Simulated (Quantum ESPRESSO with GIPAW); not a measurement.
# Assigning the 17O lines of Al2O3

The values are calculated: DFT, PBEsol, plane-wave PAW (pslibrary 1.0.0 recipes), scalar-relativistic, GIPAW shieldings (Quantum ESPRESSO with GIPAW, a patched development version). Shieldings are without the macroscopic shape term, which is common to all sites.

```xyz
20
Lattice="7.0899 0.0000 0.0000 0.0000 4.8469 0.0000 0.0000 0.0000 4.9854" Properties=species:S:1:pos:R:3 pbc="T T T"
Al    0.7764    3.6457    0.1530
Al    6.3135    3.6457    2.3397
Al    2.7685    3.6247    2.6457
Al    4.3214    3.6247    4.8324
Al    6.3135    1.2012    4.8324
Al    0.7764    1.2012    2.6457
Al    4.3214    1.2222    2.3397
Al    2.7685    1.2222    0.1530
O     3.5450    2.6612    1.2464
O     0.0000    4.6092    3.7391
O     3.5450    2.1858    3.7391
O     0.0000    0.2377    1.2464
O     5.9999    2.9431    0.5092
O     1.0901    2.9431    1.9835
O     4.6350    4.3273    3.0019
O     2.4549    4.3273    4.4762
O     1.0901    1.9038    4.4762
O     5.9999    1.9038    3.0019
O     2.4549    0.5197    1.9835
O     4.6350    0.5197    0.5092
```

The cell is a computed entry of the Materials Project; it need not be the form that is stable at ambient conditions. The coordinates shown are those after relaxation (atoms relaxed).

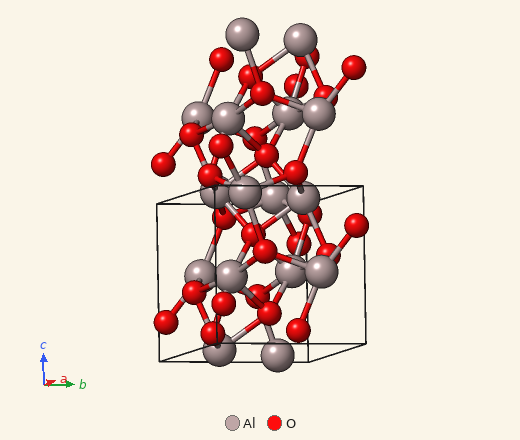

The structure (aluminium light grey, oxygen red). Bonds to atoms that aren't drawn are left out. 1×1×2 cells are drawn. Some periodic images of atoms are drawn too.

The O sites:

```tsv
site	atom no.	atoms in cell	site symmetry	surroundings	bonds (Å)
O(1)	9	4	2	bound to Al4	1.87 to 1.97
O(2)	13	8	1	bound to Al4	1.89 to 2.03
```

The lines to be assigned:

```tsv
line	σ_iso (ppm)	relative area	span (ppm)	skew
A	138.5	2	29.7	0.07
B	130.6	1	30.1	0.28
```

Assign each line to a crystallographic site.

By the calculation: A is O(2) (bound to Al4); B is O(1) (bound to Al4). The areas settle A and B, whose multiplicities are unique.

Wall times in the study that this comes from, which may hold more runs than are used here (PBEsol, Al2O3, 20 atoms, k-mesh 2×3×3, cutoff 55 Ry), all on 4 MPI ranks of Arm Neoverse V2, shared host:

| program | run | wall time |
| --- | --- | --- |
| Quantum ESPRESSO's pw.x | SCF | 92 s |
| Quantum ESPRESSO's gipaw.x | NMR shieldings | 5.1 min |

Each time is that of one step. Some steps read the files of earlier runs, which need not all be listed here.

[Banner, clock, file and message-heading lines were taken out of the pw.x and gipaw.x logs.]

[Logs are printed without paths, hosts, clocks, repeated set-up lines and the standing remarks that a program may print on its own settings, such as how far it seeks lower states.]

[Hosts, paths, dates, database ids (printed as entryN), source tags and the programs' standing remarks are cut or masked in the printed files.]

[This study's Quantum ESPRESSO runs used a patched development version (8.0dev).]
